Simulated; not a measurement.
# GaH₅InNO: one molecule under many settings

How do the results and run time of GaH₅InNO respond when the settings are drawn wide?

Method: the settings change from run to run; program: unnamed code, Gaussian basis.

### Step 1. The molecule

The structure was relaxed beforehand with PBE0-D4 in a triple-zeta def2 set. In takes a core potential in def2 sets; no spin-orbit term is included.

SMILES `[OH][GaH][NH][InH2]`, 9 atoms, charge 0, spin multiplicity 1.

Atoms are counted from 1 here; the program's logs count them from 0.

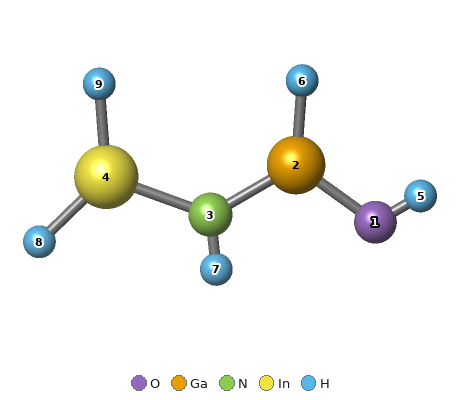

The geometry (oxygen purple, gallium amber, nitrogen green, indium yellow, hydrogen blue); atoms are numbered from 1 in the order of the file.

### Step 2. BLYP/STO-3G

This run has atoms shaken by 0.03 Å, a grid of angular degree 23, D3(BJ) with three-body dispersion.

Input file in.yaml:

```yaml
crystal:
  periodic: [false, false, false]
  atoms:
    - {symbol: O, position_ang: [-0.288788, 1.416272, -2.385640]}
    - {symbol: Ga, position_ang: [-0.181425, 1.158523, -0.583661]}
    - {symbol: N, position_ang: [0.079720, -0.603524, -0.172498]}
    - {symbol: In, position_ang: [0.289197, -1.484141, 1.608133]}
    - {symbol: H, position_ang: [-0.452911, 2.357581, -2.584448]}
    - {symbol: H, position_ang: [-0.379165, 2.236969, 0.437122]}
    - {symbol: H, position_ang: [0.169489, -1.277160, -1.048799]}
    - {symbol: H, position_ang: [0.584268, -3.274852, 1.599424]}
    - {symbol: H, position_ang: [0.084578, -0.495187, 2.943430]}
basis:
  gaussian: {orbitals: STO-3G, final_grid: {core_spheres: 8, valence_spheres: 7, degree: 23}}
hamiltonian: {xc: {name: BLYP}, dispersion: d3bjatm}
```

The run is started by

```bash
$ dft run in.yaml --threads 4 --pin off --events-out ev --progress --plain --max-ram 10444MiB
```

Output:

```text
Functional definition: BLYP
  name "BLYP"
  cite "Becke, Phys. Rev. A 38, 3098 (1988) doi:10.1103/PhysRevA.38.3098"
  cite "Lee, Yang & Parr, Phys. Rev. B 37, 785 (1988) doi:10.1103/PhysRevB.37.785"
  parameter beta = 0.0042
  parameter a = 0.04918
  parameter b = 0.132
  parameter c = 0.2533
  parameter d = 0.349
  exchange = b88_x(beta = beta)
  correlation = lyp_c(a = a, b = b, c = c, d = d)
760 factors; integrals over basis functions are off by at most 6.6e-5 eV
mean field evaluation 1: about -208797.2468 eV, gradient 3.1e2 eV
mean field evaluation 2: about -208460.5282 eV, gradient 3.1e2 eV
mean field evaluation 4: about -209790.3270 eV, gradient 8.7e1 eV
mean field evaluation 8: about -209790.3264 eV, gradient 8.7e1 eV
mean field evaluation 16: about -210020.6861 eV, gradient 1.2e0 eV
mean field evaluation 32: about -210007.6176 eV, gradient 5.0e1 eV
mean field -210020.36671500 eV, -7718.1061198586 hartree, gradient 1.3e-5 eV, S^2 0.000000; 3 other end points of the search recorded, 0 dependent functions left out
reference -210020.36696137 eV, -7718.1061289128 hartree; 50, 50 occupied and 10, 10 virtual orbitals, 760 factors
Total energy: -210020.72180260 eV, -7718.1191690873 hartree
```

Run time: 1.5 s. Hardware: 4 threads of Arm Neoverse V1, shared host.

### Step 3. r2SCAN/x2c-TZVPPall

Set apart from the defaults: D4 dispersion.

Input file in.yaml:

```yaml
crystal:
  periodic: [false, false, false]
  atoms:
    - {symbol: O, position_ang: [-0.277735, 1.447191, -2.341301]}
    - {symbol: Ga, position_ang: [-0.196149, 1.106657, -0.582405]}
    - {symbol: N, position_ang: [0.104067, -0.641236, -0.182026]}
    - {symbol: In, position_ang: [0.285456, -1.547588, 1.624344]}
    - {symbol: H, position_ang: [-0.435887, 2.368877, -2.552002]}
    - {symbol: H, position_ang: [-0.371644, 2.234155, 0.477057]}
    - {symbol: H, position_ang: [0.194003, -1.241402, -0.992035]}
    - {symbol: H, position_ang: [0.572018, -3.236788, 1.585713]}
    - {symbol: H, position_ang: [0.125881, -0.489875, 2.962656]}
basis:
  gaussian: {orbitals: x2c-TZVPPall}
hamiltonian: {xc: {name: r2SCAN}, dispersion: d4}
```

The command is unchanged.

Output:

```text
Functional definition: r2SCAN
  name "r2SCAN"
  cite "Furness, Kaplan, Ning, Perdew & Sun, J. Phys. Chem. Lett. 11, 8208 (2020) doi:10.1021/acs.jpclett.0c02405"
  cite "Furness, Kaplan, Ning, Perdew & Sun, J. Phys. Chem. Lett. 11, 9248 (2020) doi:10.1021/acs.jpclett.0c03077"
  parent r2scan
  parameter k0 = 0.174
  parameter k1 = 0.065
  parameter a1 = 4.9479
  exchange = r2scan_x(k0 = k0, k1 = k1, a1 = a1)
  correlation = r2scan_c
1516 factors; their error is unknown
mean field evaluation 1: about -216530.7823 eV, gradient 1.0e2 eV
mean field evaluation 2: about -216396.9447 eV, gradient 2.3e2 eV
mean field evaluation 4: about -216547.1244 eV, gradient 3.0e1 eV
mean field evaluation 8: about -216548.5955 eV, gradient 2.0e-1 eV
mean field evaluation 16: about -216548.5761 eV, gradient 1.0e-3 eV
mean field -216548.57609511 eV, -7958.0133895985 hartree, gradient 4.9e-5 eV, S^2 0.000000; 0 other end points of the search recorded, 0 dependent functions left out
reference -216548.57611067 eV, -7958.0133901702 hartree; 50, 50 occupied and 190, 190 virtual orbitals, 1516 factors
Total energy: -216548.62103868 eV, -7958.0150412441 hartree
Relativity: scalar
```

Run time: 7 s. Hardware: 4 threads of Arm Neoverse V1, shared host.

### Step 4. wB97/def2-mTZVPP

Options: coordinates scaled by 1.05, relativity set to none, the search for lower states set to off.

Input file in.yaml:

```yaml
crystal:
  periodic: [false, false, false]
  atoms:
    - {symbol: O, position_ang: [-0.291622, 1.519550, -2.458367]}
    - {symbol: Ga, position_ang: [-0.205957, 1.161989, -0.611525]}
    - {symbol: N, position_ang: [0.109270, -0.673298, -0.191127]}
    - {symbol: In, position_ang: [0.299728, -1.624968, 1.705561]}
    - {symbol: H, position_ang: [-0.457681, 2.487321, -2.679603]}
    - {symbol: H, position_ang: [-0.390226, 2.345863, 0.500910]}
    - {symbol: H, position_ang: [0.203704, -1.303472, -1.041637]}
    - {symbol: H, position_ang: [0.600619, -3.398628, 1.664998]}
    - {symbol: H, position_ang: [0.132175, -0.514369, 3.110789]}
basis:
  gaussian: {orbitals: def2-mTZVPP}
hamiltonian: {xc: {name: wB97}, pseudopotentials: {relativity: none}}
scf: {lower_state_search: off}
output: {forces: true}
```

Launched as before.

Output, cut to the lines that bear on the results:

```text
Functional definition: wB97
  name "wB97"
  cite "Chai & Head-Gordon, J. Chem. Phys. 128, 084106 (2008) doi:10.1063/1.2834918"
  cite "Becke, J. Chem. Phys. 107, 8554 (1997) doi:10.1063/1.475007"
[...]
  # The coefficients of nought are those of the uniform gas.
[...]
      + integral(e_c_pw_opposite_spin*poly(b97_u_opposite, 1, cos1, cos2, cos3, cos4))
[...]
1334 factors; their error is unknown
502 factors; integrals over basis functions are off by at most 2.2e-5 eV
[...]
mean field -61176.56759422 eV, -2248.1973921208 hartree, gradient 3.5e-6 eV, S^2 0.000000; 0 other end points of the search recorded, 0 dependent functions left out
[...]
reference -61176.56757578 eV, -2248.1973914431 hartree; 36, 36 occupied and 109, 109 virtual orbitals, 1334 factors
Total energy: -61176.56757578 eV, -2248.1973914431 hartree
Atom 0 at    -0.291622     1.519550    -2.458367 Å, force    -0.261762     1.641828     1.077337 eV/Å
Atom 1 at    -0.205957     1.161989    -0.611525 Å, force     0.107846    -0.669293    -0.381695 eV/Å
Atom 2 at     0.109270    -0.673298    -0.191127 Å, force    -0.012193     0.031982    -0.664121 eV/Å
Atom 3 at     0.299728    -1.624968     1.705561 Å, force    -0.061018     0.307281    -0.586490 eV/Å
Atom 4 at    -0.457681     2.487321    -2.679603 Å, force     0.349532    -2.029099     0.572258 eV/Å
Atom 5 at    -0.390226     2.345863     0.500910 Å, force     0.136290    -0.874320    -0.808552 eV/Å
Atom 6 at     0.203704    -1.303472    -1.041637 Å, force    -0.178615     1.191466     1.579565 eV/Å
Atom 7 at     0.600619    -3.398628     1.664998 Å, force    -0.181068     1.067755     0.040453 eV/Å
Atom 8 at     0.132175    -0.514369     3.110789 Å, force     0.100989    -0.667601    -0.828756 eV/Å
Dipole moment:     0.000355     0.029753     0.355063 e Å
Checks for a lower state left out: stability, starts, cluster_reference, orbital_swaps, neighbouring_geometries, increment
```

It took 3.6 s on 4 threads of Arm Neoverse V1, shared host.

Largest force 2.137 eV/Å, dipole 1.71 D.

### Step 5. B3LYP/def2-TZVPP

This run has D4 dispersion, the search for lower states set to off.

Input file in.yaml:

```yaml
crystal:
  periodic: [false, false, false]
  atoms:
    - {symbol: O, position_ang: [-0.277735, 1.447191, -2.341301]}
    - {symbol: Ga, position_ang: [-0.196149, 1.106657, -0.582405]}
    - {symbol: N, position_ang: [0.104067, -0.641236, -0.182026]}
    - {symbol: In, position_ang: [0.285456, -1.547588, 1.624344]}
    - {symbol: H, position_ang: [-0.435887, 2.368877, -2.552002]}
    - {symbol: H, position_ang: [-0.371644, 2.234155, 0.477057]}
    - {symbol: H, position_ang: [0.194003, -1.241402, -0.992035]}
    - {symbol: H, position_ang: [0.572018, -3.236788, 1.585713]}
    - {symbol: H, position_ang: [0.125881, -0.489875, 2.962656]}
basis:
  gaussian: {orbitals: def2-TZVPP}
hamiltonian: {xc: {name: B3LYP}, dispersion: d4}
scf: {lower_state_search: off}
output: {forces: true}
```

Launched as before.

Output, cut to the lines that bear on the results:

```text
Functional definition: B3LYP
  name "B3LYP"
  cite "Stephens, Devlin, Chabalowski & Frisch, J. Phys. Chem. 98, 11623 (1994) doi:10.1021/j100096a001"
  cite "Becke, Phys. Rev. A 38, 3098 (1988) doi:10.1103/PhysRevA.38.3098"
  cite "Lee, Yang & Parr, Phys. Rev. B 37, 785 (1988) doi:10.1103/PhysRevB.37.785"
  cite "Vosko, Wilk & Nusair, Can. J. Phys. 58, 1200 (1980) doi:10.1139/p80-159"
[...]
1469 factors; their error is unknown
[...]
mean field -61176.28612182 eV, -2248.1870482007 hartree, gradient 9.0e-6 eV, S^2 0.000000; 0 other end points of the search recorded, 0 dependent functions left out
[...]
reference -61176.28643769 eV, -2248.1870598087 hartree; 36, 36 occupied and 194, 194 virtual orbitals, 1469 factors
Total energy: -61176.59987575 eV, -2248.1985784452 hartree
Atom 0 at    -0.277735     1.447191    -2.341301 Å, force    -0.009089     0.036689    -0.207619 eV/Å
Atom 1 at    -0.196149     1.106657    -0.582405 Å, force    -0.030694     0.200027     0.229246 eV/Å
Atom 2 at     0.104067    -0.641236    -0.182026 Å, force     0.012359    -0.088636    -0.185935 eV/Å
Atom 3 at     0.285456    -1.547588     1.624344 Å, force     0.023123    -0.118235     0.212028 eV/Å
Atom 4 at    -0.435887     2.368877    -2.552002 Å, force    -0.006760     0.034494    -0.059673 eV/Å
Atom 5 at    -0.371644     2.234155     0.477057 Å, force     0.005202    -0.032260    -0.020251 eV/Å
Atom 6 at     0.194003    -1.241402    -0.992035 Å, force     0.002510    -0.014341     0.002650 eV/Å
Atom 7 at     0.572018    -3.236788     1.585713 Å, force     0.008706    -0.052526    -0.004480 eV/Å
Atom 8 at     0.125881    -0.489875     2.962656 Å, force    -0.005357     0.034787     0.034034 eV/Å
Dipole moment:    -0.004614     0.045318     0.197739 e Å
Checks for a lower state left out: stability, starts, cluster_reference, orbital_swaps, neighbouring_geometries, increment
```

It took 4.6 s on 4 threads of Arm Neoverse V1, shared host; peak memory 0.64 GiB.

Largest force 0.306 eV/Å, dipole 0.97 D.

### Step 6. B2PLYP/def2-SVP

This run has charge +1, multiplicity 2.

in.yaml, as its differences from that of step 5:

```diff
@@ -13,5 +13,6 @@
 basis:
-  gaussian: {orbitals: def2-TZVPP}
-hamiltonian: {xc: {name: B3LYP}, dispersion: d4}
-scf: {lower_state_search: off}
+  gaussian: {orbitals: def2-SVP}
+total_charge: 1
+magnetization: {spin_polarized: true, initial_magnetization: 1}
+hamiltonian: {xc: {name: B2PLYP}}
 output: {forces: true}
```

Launched as before.

Output, cut to the lines that bear on the results:

```text
Functional definition: B2PLYP
  name "B2PLYP"
  cite "Grimme, J. Chem. Phys. 124, 034108 (2006) doi:10.1063/1.2148954"
  cite "Becke, Phys. Rev. A 38, 3098 (1988) doi:10.1103/PhysRevA.38.3098"
  cite "Lee, Yang & Parr, Phys. Rev. B 37, 785 (1988) doi:10.1103/PhysRevB.37.785"
[...]
1189 factors; integrals over basis functions are off by at most 1.5e-3 eV
[...]
mean field -61125.74342063 eV, -2246.3296381912 hartree, gradient 3.1e-6 eV, S^2 0.756356; 2 other end points of the search recorded, 0 dependent functions left out
15 core orbitals not correlated: weight in the atoms' cores, before any rotation towards them, 1.000 or more for the frozen orbitals, at most 0.000 for the correlated occupied ones
reference -61125.74360617 eV, -2246.3296450097 hartree; 21, 20 occupied and 75, 76 virtual orbitals, 1189 factors
second order -20.92340767 eV of doubles, -0.00000000 eV of singles
[...]
Total energy: -61131.39292624 eV, -2246.5372536930 hartree
Atom 0 at    -0.277735     1.447191    -2.341301 Å, force     0.199917    -1.117845     0.838834 eV/Å
Atom 1 at    -0.196149     1.106657    -0.582405 Å, force    -0.642738     3.712075    -1.115624 eV/Å
Atom 2 at     0.104067    -0.641236    -0.182026 Å, force     0.074798    -0.601476    -1.791889 eV/Å
Atom 3 at     0.285456    -1.547588     1.624344 Å, force     0.371273    -1.875497     3.574653 eV/Å
Atom 4 at    -0.435887     2.368877    -2.552002 Å, force    -0.090048     0.519291    -0.198325 eV/Å
Atom 5 at    -0.371644     2.234155     0.477057 Å, force     0.070970    -0.417787     0.030558 eV/Å
Atom 6 at     0.194003    -1.241402    -0.992035 Å, force     0.076098    -0.525018    -0.765392 eV/Å
Atom 7 at     0.572018    -3.236788     1.585713 Å, force    -0.028053     0.140895    -0.292121 eV/Å
Atom 8 at     0.125881    -0.489875     2.962656 Å, force    -0.032219     0.165362    -0.280694 eV/Å
Dipole moment:    -0.010058     0.042543    -0.169025 e Å
```

It took 15 s on 4 threads of Arm Neoverse V1, shared host; peak memory 0.6 GiB.

Largest force 4.054 eV/Å, ⟨S²⟩ 0.756.

(Continued in part 2 of 2.)
